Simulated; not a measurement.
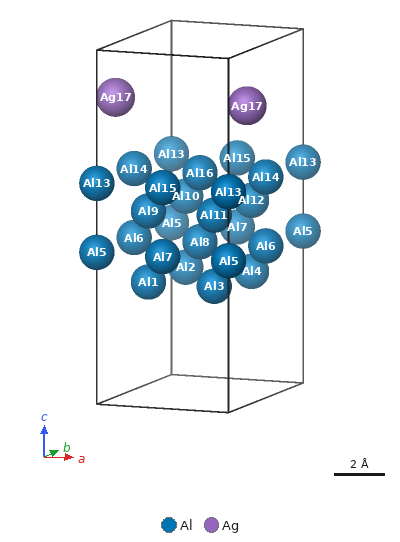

Figure 1. The structure (spheres-only view of the cell of the calculation, with the vacuum cut short, seen slightly off an axis; atoms are numbered from 1 in the order of the input). An atom can appear more than once, as a periodic image.

# Al$_{16}$Ag: single-point calculation (part 1 of 3)

The run: single-point calculation of Al$_{16}$Ag (slab, 17 atoms in the cell). Method and program: DFT PBE, scalar-relativistic, plane waves, PAW, PAW set soft_1, spin-polarised.

The structure derives from an entry of the Crystallography Open Database. Figures and captions count atoms from 1; the log counts them from 0 in places.

Input
```yaml
crystal:
  lattice:
    - [5.7135165839, 0.0, 0.0]
    - [0.0, 8.0801326418, 0.0]
    - [0.0, 0.0, 21.243278676]
  atoms:
    - { symbol: Al, position: [0.25, 0.25, 0.1882948513] }
    - { symbol: Al, position: [0.25, 0.75, 0.1882948513] }
    - { symbol: Al, position: [0.75, 0.25, 0.1882948513] }
    - { symbol: Al, position: [0.75, 0.75, 0.1882948513] }
    - { symbol: Al, position: [0.0, 0.0, 0.2555339611] }
    - { symbol: Al, position: [0.0, 0.5, 0.2555339611] }
    - { symbol: Al, position: [0.5, 0.0, 0.2555339611] }
    - { symbol: Al, position: [0.5, 0.5, 0.2555339611] }
    - { symbol: Al, position: [0.25, 0.25, 0.3248649546] }
    - { symbol: Al, position: [0.25, 0.75, 0.3248649546] }
    - { symbol: Al, position: [0.75, 0.25, 0.3248649546] }
    - { symbol: Al, position: [0.75, 0.75, 0.3248649546] }
    - { symbol: Al, position: [0.0, 0.0, 0.3880417332] }
    - { symbol: Al, position: [0.0, 0.5, 0.3880417332] }
    - { symbol: Al, position: [0.5, 0.0, 0.3880417332] }
    - { symbol: Al, position: [0.5, 0.5, 0.3880417332] }
    - { symbol: Ag, position: [0.0, 0.25, 0.5391483514], spin: 1.0 }
basis:
  ecutwfc: 420
kpoints:
  mp_grid: { grid: [5, 4, 1] }
hamiltonian:
  xc: pbe
  pseudopotentials: { kind: paw, paw: { folder: soft_1 } }
scf:
  occupations: { method: gaussian, width: 0.1 }
output:
  forces: true
  eigenvalues: true
  populations: true
  write_density: true
  write_potential: true
  elf: true
  volumetric_format: npy
magnetization:
  spin_polarized: true
efield:
  axis: 3
  dipole_correction: true
  ramp_width: 0.04
```

Hardware: 1 thread of AMD EPYC (Zen 5), 32 GiB of memory available, shared host.

Run as:
```bash
dft run input.yaml --threads 1 --pin off --max-ram 3072MiB --backend cpu --events-out ev --progress --plain --runs-dir out
```

What the program printed
```
Engine: dft, x86_64-unknown-linux-gnu
Pseudopotentials: kind: paw
Pseudopotential: Al, paw, valence charge 3, recommended cutoff 420 eV (normal), [file]
Pseudopotential: Ag, paw, valence charge 19, recommended cutoff 420 eV (normal), [file]
Functional definition: PBE
  parameter kappa = 0.804
  parameter beta = 0.06672455060314922
  exchange = pbe_x(kappa = kappa, mu = beta*pi^2/3)
  correlation = pbe_c(beta = beta)
Crystal: 17 atoms, lattice volume = 980.717 Å³
Basis set: ecut = 420 eV, 19243 PW (Γ), exchange–correlation on 80×120×288 points (8 copies of the dense FFT grid, shifted against one another)
Bands: 51, of which v1, the nominal top of the filled ones, is band 34 counted from 1 (33 counted from 0)
Symmetry: 4 space group operations
k-points: 9 of 20
Non-local potential: Al, projectors of the file, l = 0: 2, l = 1: 2, l = 2: 1
Non-local potential: Ag, projectors of the file, l = 0: 3, l = 1: 2, l = 2: 2, l = 3: 1
PAW form: soft (Blöchl's): semilocal exchange-correlation on the pseudo side does not see the compensation charge
PAW one-centre angular grid: Al, 110 points (default); XC on 64 Gauss nodes
PAW one-centre angular grid: Ag, 590 points (default); XC on 64 Gauss nodes
Initial density: superposition of atomic densities (neutral atoms: chi_scale 0, normalization atom)
Starting moments: Σ|m| = 1 μB on 1 of 17 sites
Initial wavefunctions: pseudopotential atomic-orbital guess
Functional: x = pbe(κ = 0.804, μ = 0.2195149727645171), c = pbe(β = 0.06672455060314922)
```

Timing: the PBE single point behind this (17 atoms in its input) took 89 s of wall time on one thread of AMD EPYC 9R45 (Zen 5). The machine was shared with other jobs. The program was a development build.
